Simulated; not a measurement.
# BaTiO3: other elements on the same sites, part 2 of 3

The structure type of BaTiO3 is kept and its elements are changed: Ba → Sr. Wanted are volume, gap and formation energy of each.

DFT r2SCAN, scalar-relativistic, plane waves, PAW. The steps go on from the part before.

### Step 4. A loose first relaxation (SrTiO3)

input.yaml reads:

```yaml
crystal:
  lattice:
    - [3.8722776421, 0.0, 0.0]
    - [0.0, 2.792382788, 2.8081308668]
    - [0.0, -2.792382788, 2.8081308668]
  atoms:
    - { symbol: Sr, position: [0.0, 0.005016809, 0.005016809] }
    - { symbol: Ti, position: [0.5, 0.5205717647, 0.5205717647] }
    - { symbol: O, position: [0.5, 0.9767360602, 0.4906303818] }
    - { symbol: O, position: [0.5, 0.4906303818, 0.9767360602] }
    - { symbol: O, position: [0.0, 0.4869449842, 0.4869449842] }
basis:
  ecutwfc: 500
kpoints:
  mp_grid: { grid: [6, 6, 6] }
hamiltonian:
  xc: r2scan
scf:
  occupations: { method: gaussian, width: 0.1 }
output:
  forces: true
  stress: true
  eigenvalues: true
relax:
  adjacent_minimum: "off"
  f_tol: 0.05
  max_steps: 60
  cell: { stress_tol: 0.5 }
```

Command:

```sh
dft run input.yaml --threads 1 --pin off --max-ram 2560MiB --backend cpu --events-out ev --progress --plain --runs-dir out
```

What it wrote:

```text
Warning: RAYON_NUM_THREADS=1 ignored (pool sized by the plan → 1); use --threads N
Engine: dft, x86_64-unknown-linux-gnu
Pseudopotentials: kind: paw
Pseudopotential: Sr, paw, valence charge 10, recommended cutoff 500 eV (meta_gga), Sr.paw
Pseudopotential: Ti, paw, valence charge 12, recommended cutoff 500 eV (meta_gga), Ti.paw
Pseudopotential: O, paw, valence charge 6, recommended cutoff 500 eV (meta_gga), O.paw
Functional definition: r2SCAN
  parameter k0 = 0.174
  parameter k1 = 0.065
  parameter a1 = 4.9479
  exchange = r2scan_x(k0 = k0, k1 = k1, a1 = a1)
  correlation = r2scan_c
Crystal: 5 atoms, lattice volume = 60.728 Å³
Basis set: ecut = 500 eV, 1531 PW (Γ), exchange–correlation on 120×120×120 points (64 copies of the dense FFT grid, shifted against one another)
Bands: 25, of which v1, the nominal top of the filled ones, is band 20 counted from 1 (19 counted from 0)
Symmetry: 4 space group operations
Space group: Amm2 (ITA 38), of the structure as read, at distance tolerance 3.9e-5 Å
k-points: 52 of 216 (time reversal used)
Non-local potential: Sr, projectors of the file, l = 0: 3, l = 1: 2, l = 2: 2
Non-local potential: Ti, projectors of the file, l = 0: 3, l = 1: 2, l = 2: 3, l = 3: 1
Non-local potential: O, projectors of the file, l = 0: 2, l = 1: 2, l = 2: 1
PAW form: soft (Blöchl's): semilocal exchange-correlation on the pseudo side does not see the compensation charge
PAW frozen core: Sr, regenerated for the run's functional (the file was generated under x = pbe(κ = 0.804, μ = 0.2195149727645171), c = pbe(β = 0.06672455060314922))
PAW frozen core: Ti, regenerated for the run's functional (the file was generated under x = pbe(κ = 0.804, μ = 0.2195149727645171), c = pbe(β = 0.06672455060314922))
PAW frozen core: O, regenerated for the run's functional (the file was generated under x = pbe(κ = 0.804, μ = 0.2195149727645171), c = pbe(β = 0.06672455060314922))
PAW one-centre angular grid: Sr, 302 points (default); XC on 160 Gauss nodes
PAW one-centre angular grid: Ti, 590 points (default); XC on 160 Gauss nodes
PAW one-centre angular grid: O, 302 points (default); XC on 160 Gauss nodes
Initial density: superposition of atomic densities (neutral atoms: chi_scale 0, normalization atom), corrected by the library's trained network
Initial wavefunctions: pseudopotential atomic-orbital guess
Functional: x = r2scan, c = r2scan; τ floored in thin density (d = 2e-4 eV/Å³)
SCF iter   1: F=—  HF=-7774.558141 eV  |F-HF|=—  |Δ(HF+E_count)|=         —  Δρ=1.94e-2  dr2=2.77e-1  dr2_τ=2.59e-1  ethr=1.77e-3  ⟨swp⟩=6.9  Hψ=6779  notcnv=0
preconditioner: auto → Resta (q_TF=auto, 2.545 Å⁻¹)  ε∞=4.7  [insulator: Δε(μ)=3.246 eV  Ē_g=13.607 eV  σ=0.100 eV  W_gap=1.00  n_scr=18 (ndim 8)  ℏωp=26.1 eV  f_vac=0.000  D(μ)=0.00/eV (n_scr^D=0)  ε∞_Penn≈4.7]
SCF iter   2: F=—  HF=-7774.665841 eV  |F-HF|=—  |Δ(HF+E_count)|=   1.08e-1  Δρ=8.95e-3  dr2=2.27e-2  dr2_τ=1.34e-2  ethr=6.91e-4  ⟨swp⟩=2.8  Hψ=2936  notcnv=0  defer=52
SCF iter   3: F=—  HF=-7774.663483 eV  |F-HF|=—  |Δ(HF+E_count)|=   2.36e-3  Δρ=3.39e-3  dr2=3.71e-3  dr2_τ=3.79e-4  ethr=5.68e-5  ⟨swp⟩=2.0  Hψ=2015  notcnv=0  defer=52
SCF iter   4: F=—  HF=-7774.663371 eV  |F-HF|=—  |Δ(HF+E_count)|=   1.12e-4  Δρ=1.16e-3  dr2=4.79e-4  dr2_τ=9.00e-5  ethr=9.28e-6  ⟨swp⟩=2.6  Hψ=2051  notcnv=0  defer=52
SCF iter   5: F=—  HF=-7774.663317 eV  |F-HF|=—  |Δ(HF+E_count)|=   5.42e-5  Δρ=2.46e-4  dr2=2.61e-5  dr2_τ=2.80e-6  ethr=1.20e-6  ⟨swp⟩=2.1  Hψ=1768  notcnv=0  defer=52
SCF iter   6: F=—  HF=-7774.663320 eV  |F-HF|=—  |Δ(HF+E_count)|=   3.45e-6  Δρ=1.39e-4  dr2=9.62e-6  dr2_τ=1.50e-6  ethr=6.54e-8  ⟨swp⟩=2.0  Hψ=1982  notcnv=0  defer=52
SCF iter   7: F=—  HF=-7774.663319 eV  |F-HF|=—  |Δ(HF+E_count)|=   1.28e-6  Δρ=3.18e-5  dr2=6.27e-7  dr2_τ=5.56e-8  ethr=2.41e-8  ⟨swp⟩=2.0  Hψ=1932  notcnv=0  defer=52
SCF iter   8: F=—  HF=-7774.663319 eV  |F-HF|=—  |Δ(HF+E_count)|=   2.19e-8  Δρ=1.51e-5  dr2=1.53e-7  dr2_τ=8.73e-9  ethr=2.50e-10  ⟨swp⟩=11.6  Hψ=6722  notcnv=0
SCF iter   9: F=-7774.663319 eV  HF=-7774.663319 eV  |F-HF|=3.81e-9  |Δ(HF+E_count)|=   1.72e-8  Δρ=2.89e-6  dr2=5.13e-9  dr2_τ=9.94e-11  ethr=2.50e-10  ⟨swp⟩=4.3  Hψ=4127  notcnv=0
SCF 1 converged in 9 iterations: F = -7774.663319 eV  dr2 = 5.13e-9
relax step   1: F+E_penalty+E_count = -7774.66331891 eV  Δ(F+E_penalty+E_count) = +0.000e0 eV  max|allowed force component| = 8.434e-1 eV/Å  Δτ_max = 0.0000 Å  P = +1.145 GPa  Ω = 60.728 Å³  (9 SCF iters, dr2 threshold 1.00e-7 eV, accepted)
Crystal: 5 atoms, lattice volume = 60.465 Å³
Initial density: handed on by an earlier stage of this run
Initial wavefunctions: those handed on with the density
iter 1 solved again at ethr=3.44e-5 eV; its pass at ethr=3.10e-3 eV (dr2=1.38e-2 eV) is discarded
SCF iter   1: F=—  HF=-7774.678615 eV  |F-HF|=—  |Δ(HF+E_count)|=         —  Δρ=3.95e-3  dr2=1.48e-2  dr2_τ=1.58e-1  ethr=3.44e-5  ⟨swp⟩=1.8  Hψ=6783  notcnv=0
preconditioner: auto → Resta (q_TF=auto, 2.547 Å⁻¹)  ε∞=4.9  [insulator: Δε(μ)=2.795 eV  Ē_g=13.209 eV  σ=0.100 eV  W_gap=1.00  n_scr=18 (ndim 8)  ℏωp=26.2 eV  f_vac=0.000  D(μ)=0.00/eV (n_scr^D=0)  ε∞_Penn≈4.9]
SCF iter   2: F=—  HF=-7774.697305 eV  |F-HF|=—  |Δ(HF+E_count)|=   1.87e-2  Δρ=2.22e-3  dr2=4.43e-3  dr2_τ=3.29e-4  ethr=3.44e-5  ⟨swp⟩=2.0  Hψ=2543  notcnv=0
SCF iter   3: F=—  HF=-7774.696293 eV  |F-HF|=—  |Δ(HF+E_count)|=   1.01e-3  Δρ=1.39e-3  dr2=1.61e-3  dr2_τ=1.72e-4  ethr=1.11e-5  ⟨swp⟩=2.0  Hψ=1901  notcnv=0
SCF iter   4: F=—  HF=-7774.695958 eV  |F-HF|=—  |Δ(HF+E_count)|=   3.34e-4  Δρ=3.31e-4  dr2=4.69e-5  dr2_τ=8.67e-6  ethr=4.02e-6  ⟨swp⟩=2.0  Hψ=1879  notcnv=0
SCF iter   5: F=—  HF=-7774.695991 eV  |F-HF|=—  |Δ(HF+E_count)|=   3.22e-5  Δρ=1.14e-4  dr2=6.47e-6  dr2_τ=8.62e-7  ethr=1.17e-7  ⟨swp⟩=2.5  Hψ=2170  notcnv=0
SCF iter   6: F=—  HF=-7774.695993 eV  |F-HF|=—  |Δ(HF+E_count)|=   2.09e-6  Δρ=5.00e-5  dr2=1.08e-6  dr2_τ=1.85e-7  ethr=1.62e-8  ⟨swp⟩=2.0  Hψ=2011  notcnv=0
SCF iter   7: F=-7774.695993 eV  HF=-7774.695993 eV  |F-HF|=8.41e-9  |Δ(HF+E_count)|=   8.29e-8  Δρ=1.77e-5  dr2=1.07e-7  dr2_τ=1.91e-8  ethr=1.25e-9  ⟨swp⟩=6.6  Hψ=6042  notcnv=0
SCF 2 converged in 7 iterations: F = -7774.695993 eV  dr2 = 1.07e-7
relax step   2: F+E_penalty+E_count = -7774.69599264 eV  Δ(F+E_penalty+E_count) = -3.267e-2 eV  max|allowed force component| = 6.191e-1 eV/Å  Δτ_max = 0.0408 Å  P = +0.876 GPa  Ω = 60.465 Å³  energy of the carried Pulay correction = +1.341e-4 eV  (7 SCF iters, dr2 threshold 5.00e-7 eV, accepted)
Crystal: 5 atoms, lattice volume = 60.602 Å³
Basis set: ecut = 500 eV, 1539 PW (Γ), exchange–correlation on 120×120×120 points (64 copies of the dense FFT grid, shifted against one another)
iter 1 solved again at ethr=1.06e-5 eV; its pass at ethr=3.10e-3 eV (dr2=4.22e-3 eV) is discarded
SCF iter   1: F=—  HF=-7774.700134 eV  |F-HF|=—  |Δ(HF+E_count)|=         —  Δρ=2.38e-3  dr2=4.41e-3  dr2_τ=2.34e-2  ethr=1.06e-5  ⟨swp⟩=2.7  Hψ=7074  notcnv=0
preconditioner: auto → Resta (q_TF=auto, 2.546 Å⁻¹)  ε∞=5.0  [insulator: Δε(μ)=2.700 eV  Ē_g=13.110 eV  σ=0.100 eV  W_gap=1.00  n_scr=18 (ndim 8)  ℏωp=26.1 eV  f_vac=0.001  D(μ)=0.00/eV (n_scr^D=0)  ε∞_Penn≈5.0]
SCF iter   2: F=—  HF=-7774.705850 eV  |F-HF|=—  |Δ(HF+E_count)|=   5.72e-3  Δρ=1.29e-3  dr2=9.87e-4  dr2_τ=1.13e-4  ethr=1.06e-5  ⟨swp⟩=2.0  Hψ=2430  notcnv=0
SCF iter   3: F=—  HF=-7774.705663 eV  |F-HF|=—  |Δ(HF+E_count)|=   1.88e-4  Δρ=6.17e-4  dr2=3.02e-4  dr2_τ=3.00e-5  ethr=2.47e-6  ⟨swp⟩=2.0  Hψ=1793  notcnv=0
SCF iter   4: F=—  HF=-7774.705596 eV  |F-HF|=—  |Δ(HF+E_count)|=   6.66e-5  Δρ=1.49e-4  dr2=1.33e-5  dr2_τ=1.54e-6  ethr=7.56e-7  ⟨swp⟩=2.0  Hψ=1803  notcnv=0
SCF iter   5: F=—  HF=-7774.705598 eV  |F-HF|=—  |Δ(HF+E_count)|=   2.31e-6  Δρ=6.35e-5  dr2=1.73e-6  dr2_τ=2.31e-7  ethr=3.32e-8  ⟨swp⟩=2.0  Hψ=1892  notcnv=0
SCF iter   6: F=—  HF=-7774.705599 eV  |F-HF|=—  |Δ(HF+E_count)|=   3.08e-7  Δρ=3.61e-5  dr2=6.47e-7  dr2_τ=1.12e-7  ethr=1.25e-9  ⟨swp⟩=7.2  Hψ=6257  notcnv=0
SCF iter   7: F=-7774.705599 eV  HF=-7774.705599 eV  |F-HF|=5.11e-9  |Δ(HF+E_count)|=   9.60e-8  Δρ=7.85e-6  dr2=2.02e-8  dr2_τ=3.07e-9  ethr=1.25e-9  ⟨swp⟩=6.0  Hψ=5387  notcnv=0
SCF 3 converged in 7 iterations: F = -7774.705599 eV  dr2 = 2.02e-8
relax step   3: F+E_penalty+E_count = -7774.70559860 eV  Δ(F+E_penalty+E_count) = -9.606e-3 eV  max|allowed force component| = 3.836e-1 eV/Å  Δτ_max = 0.0111 Å  P = -0.207 GPa  Ω = 60.602 Å³  energy of the carried Pulay correction = +6.402e-5 eV  (7 SCF iters, dr2 threshold 5.00e-7 eV, accepted)
[... 12 lines left out ...]
relax step   4: F+E_penalty+E_count = -7774.71503094 eV  Δ(F+E_penalty+E_count) = -9.432e-3 eV  max|allowed force component| = 4.778e-2 eV/Å  Δτ_max = 0.1056 Å  P = -1.483 GPa  Ω = 60.140 Å³  energy of the carried Pulay correction = +3.005e-4 eV  (8 SCF iters, dr2 threshold 5.00e-7 eV, accepted)
[... 12 lines left out ...]
relax step   5: F+E_penalty+E_count = -7774.72475786 eV  Δ(F+E_penalty+E_count) = -9.727e-3 eV  max|allowed force component| = 2.251e-2 eV/Å  Δτ_max = 0.0393 Å  P = +0.094 GPa  Ω = 59.795 Å³  energy of the carried Pulay correction = +4.781e-4 eV  (7 SCF iters, dr2 threshold 5.00e-7 eV, accepted)
[... 10 lines left out ...]
relax step   6: F+E_penalty+E_count = -7774.72487381 eV  Δ(F+E_penalty+E_count) = -1.159e-4 eV  max|allowed force component| = 1.809e-2 eV/Å  Δτ_max = 0.0056 Å  P = +0.039 GPa  Ω = 59.809 Å³  energy of the carried Pulay correction = +4.711e-4 eV  (5 SCF iters, dr2 threshold 5.00e-7 eV, accepted)
Initial wavefunctions: pseudopotential atomic-orbital guess (no wavefunctions were taken with the density)
iter 1 solved again at ethr=2.77e-7 eV; its pass at ethr=3.10e-3 eV (dr2=1.11e-4 eV) is discarded
SCF iter   1: F=—  HF=-7774.724404 eV  |F-HF|=—  |Δ(HF+E_count)|=         —  Δρ=9.53e-5  dr2=3.25e-7  dr2_τ=1.18e-6  ethr=2.77e-7  ⟨swp⟩=4.0  Hψ=10476  notcnv=0
preconditioner: auto → Resta (q_TF=auto, 2.551 Å⁻¹)  ε∞=5.1  [insulator: Δε(μ)=2.361 eV  Ē_g=12.992 eV  σ=0.100 eV  W_gap=1.00  n_scr=18 (ndim 8)  ℏωp=26.3 eV  f_vac=0.000  D(μ)=0.00/eV (n_scr^D=0)  ε∞_Penn≈5.1]
SCF iter   2: F=—  HF=-7774.724416 eV  |F-HF|=—  |Δ(HF+E_count)|=   1.25e-5  Δρ=4.90e-5  dr2=9.64e-8  dr2_τ=7.02e-7  ethr=8.13e-10  ⟨swp⟩=2.5  Hψ=2385  notcnv=0
SCF iter   3: F=—  HF=-7774.724420 eV  |F-HF|=—  |Δ(HF+E_count)|=   3.86e-6  Δρ=9.45e-6  dr2=4.47e-8  dr2_τ=7.20e-9  ethr=2.41e-10  ⟨swp⟩=2.0  Hψ=2211  notcnv=0
SCF iter   4: F=-7774.724420 eV  HF=-7774.724420 eV  |F-HF|=2.90e-9  |Δ(HF+E_count)|=   7.30e-9  Δρ=2.21e-6  dr2=2.06e-9  dr2_τ=8.01e-10  ethr=1.25e-11  ⟨swp⟩=5.0  Hψ=6182  notcnv=0
SCF 7 converged in 4 iterations: F = -7774.724420 eV  dr2 = 2.06e-9
relax step   7: F+E_penalty+E_count = -7774.72442029 eV  Δ(F+E_penalty+E_count) = +4.535e-4 eV  max|allowed force component| = 1.862e-2 eV/Å  Δτ_max = 0.0000 Å  P = +0.035 GPa  Ω = 59.809 Å³  stress off target by 3.46e-1 GPa  SCF on the basis re-selected at this cell (its energy is not comparable with the rows above)  (4 SCF iters)
basis re-selected at this cell: Δ(F+E_penalty+E_count) = +4.535e-4 eV, ΔP = -0.004 GPa vs the last step (what re-selecting the basis moved, of the pressure what is left beyond the Pulay correction that the steps carried, after the strain that the cell walked since its last selection, with what the two solves' SCF thresholds leave and, on support functions, any second-order correction that the steps lacked; it is no measure of the basis error at this ecutwfc). This SCF's stress stands 3.46e-1 GPa from its target on what of the cell is left free (relax.cell.stress_tol is 5.00e-1 GPa) and its largest allowed force component is 1.86e-2 eV/Å (relax.f_tol is 5.00e-2 eV/Å): within both
SCF converged after 4 iterations
Free energy (F): -7774.724420 eV
Harris-Foulkes:  -7774.724420 eV  (|F-HF|=2.90e-9)
Internal energy: -7774.724420 eV  (E = F + TS)
E sigma→0 (E₀):  -7774.724420 eV
Fermi energy:    10.778581 eV
--- Per-component energies (eV) ---
  E_band       = -243.476206
  E_kinetic    = 1051.782358
  E_local      = -2390.792439  (includes V_loc(G=0)·N_el)
  E_nonlocal   = 344.522754
  E_hartree    = 836.964361
  E_xc         = -481.578357
  E_vxc        = -634.300464  (∫ρ·V_xc dr)
  E_paw        = -4249.416168  (= ΣΔE_a)
  E_vpaw       = -327.743908  (= ΣTr[D̂ρ^β])
  E_aug_tail   = 0.003196  (compensation charges beyond the density's cutoff)
  E_vtau       = 39.122595  (kinetic-family band-sum trace: ∫τ·v_τ [+ j·A + Jᵃ·Aᵃ] dr)
  E_ewald      = -2885.714809
  E_core_change = -0.495316  (= ΣΔE_core)
  E_smearing   = -0.000000  (= −TS)
  E_closure    = -0.000000  (closes the sum)
  Σ components = -7774.724420   (vs F -7774.724420, Δ=0.00e0)
--- Forces (eV/Å), atoms counted from 1 ---
  atom   1  Sr     0.00000000     0.00000000     0.01862024
  atom   2  Ti     0.00000000     0.00000000    -0.01289969
  atom   3  O      0.00000000    -0.01459478    -0.00671446
  atom   4  O      0.00000000     0.01459478    -0.00671446
  atom   5  O      0.00000000     0.00000000     0.00769358
  max |Σ_I F_I| component: 1.48e-5 eV/Å
--- Stress (GPa, compression-positive) ---
        0.346480       0.000000       0.000000
        0.000000      -0.128123       0.000000
        0.000000       0.000000      -0.112052
  P = ⅓ Tr σ = 0.0354 GPa (0.354 kbar)
--- Band table (eV; the first three rows and the last of 52) ---
  k-point 0: bands = ["-49.0399", "-24.2347", "-24.2316", "-24.2221", "-24.1508", "-8.8091", "-7.8509", "-7.8485", "-5.5274", "-5.5270", "-5.5261", "6.7144", "6.7146", "6.7344", "8.3107", "8.3351", "8.3794", "9.1156", "9.1325", "9.1614", "11.9588", "12.0287", "12.0583", "14.3403", "14.3412"]
  k-point 1: bands = ["-49.0396", "-24.2763", "-24.2321", "-24.2214", "-24.1207", "-8.8072", "-7.8405", "-7.8281", "-5.5161", "-5.5145", "-5.3889", "6.3592", "6.7014", "6.7204", "7.9821", "8.0394", "8.1685", "8.4646", "9.0034", "9.0428", "12.0263", "12.5074", "12.5172", "14.3436", "15.0886"]
  k-point 2: bands = ["-49.0389", "-24.3359", "-24.2306", "-24.2199", "-24.0866", "-8.8859", "-7.8218", "-7.6541", "-5.4934", "-5.4911", "-5.1453", "5.5968", "6.6921", "6.7083", "7.3832", "7.5112", "7.5973", "7.7839", "8.8441", "8.8881", "12.1010", "13.3798", "13.3808", "14.3463", "16.1413"]
  k-point 51: bands = ["-49.0359", "-24.3032", "-24.2994", "-24.2955", "-24.0910", "-7.5045", "-7.4900", "-7.4820", "-5.7817", "-5.7812", "-5.7699", "4.9106", "5.3452", "5.3698", "5.8218", "5.8376", "5.8509", "9.5550", "9.5897", "9.5977", "14.4446", "14.4476", "14.4891", "17.2140", "17.2600"]
--- Relaxed structure (6 steps of the walk, 6 accepted, 1 SCFs on fresh bases) ---
  F+E_penalty+E_count = -7774.72442029 eV   max|allowed force component| = 1.862e-2 eV/Å   (the final SCF, on the basis selected at the relaxed cell)
  cell:  # Å, volume = 59.8089 Å³
    - [3.8969233955030442, 0.0, 0.0]
    - [0.0, 2.768294855496617, 2.7720513370466366]
    - [0.0, -2.768294855496617, 2.7720513370466366]
  atoms:
    - { symbol: Sr, position: [1.713597026987734e-87, 0.002801878292905934, 0.002801878292905934] }
    - { symbol: Ti, position: [0.5, 0.5067740229906447, 0.5067740229906447] }
    - { symbol: O, position: [0.5, 0.9902230041930771, 0.4904517855641086] }
    - { symbol: O, position: [0.5, 0.4904517855641086, 0.9902230041930771] }
    - { symbol: O, position: [1.713597026987734e-87, 0.489649308859263, 0.489649308859263] }
```

Run time: 1.9 min. Hardware: 1 thread of Intel Xeon Platinum 8259CL at 2.50GHz (Skylake/Cascade Lake), shared host; peak memory 0.55 GiB.

Step by step:

```
step  energy from step 1 (eV/cell)  largest force component (eV/Å)  pressure (GPa)  volume (Å³)
   1                        0.0000                          0.8434            1.14        60.73
   2                       -0.0327                          0.6191            0.88        60.46
   3                       -0.0423                          0.3836           -0.21        60.60
   4                       -0.0517                          0.0478           -1.48        60.14
   5                       -0.0614                          0.0225            0.09        59.80
   6                       -0.0616                          0.0181            0.04        59.81
   7                       -0.0611                          0.0186            0.04        59.81
```

Step 1 is the start. Step 7 repeats the geometry before it on a plane-wave basis chosen anew for that cell, so its energy need not be comparable with the rows above.

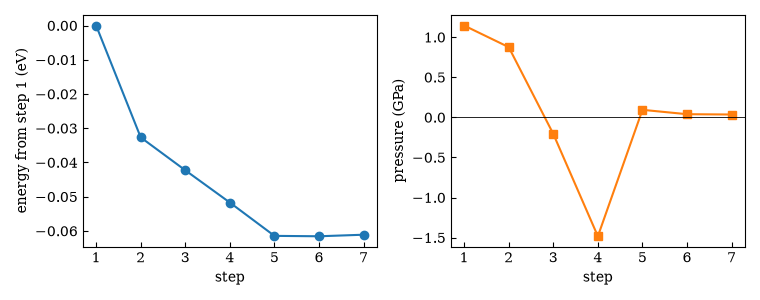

Energy and pressure along the relaxation.

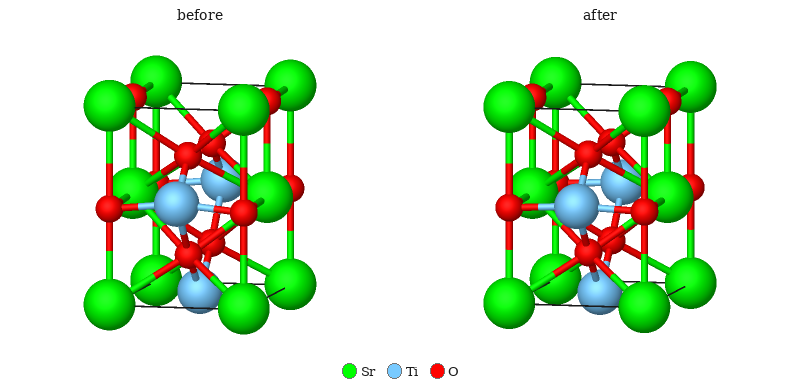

The structure before (left) and after (right) the relaxation, drawn at the same scale.

Lengths and angles in the start's conventional setting:

|  | before | after | change |
| --- | --- | --- | --- |
| a (Å) | 3.872 | 3.897 | +0.6 % |
| b (Å) | 5.585 | 5.537 | -0.9 % |
| c (Å) | 5.616 | 5.544 | -1.3 % |
| volume (Å³/atom) | 12.15 | 11.96 | -1.5 % |
| shortest distance (Å) | 1.810 | 1.895 | +4.7 % |
| space group (0.01 Å) | Amm2 | Amm2 | same |

The run keeps the 4 symmetry operations of the start, so it could not have lowered the symmetry.

[end of part 2 of 3]
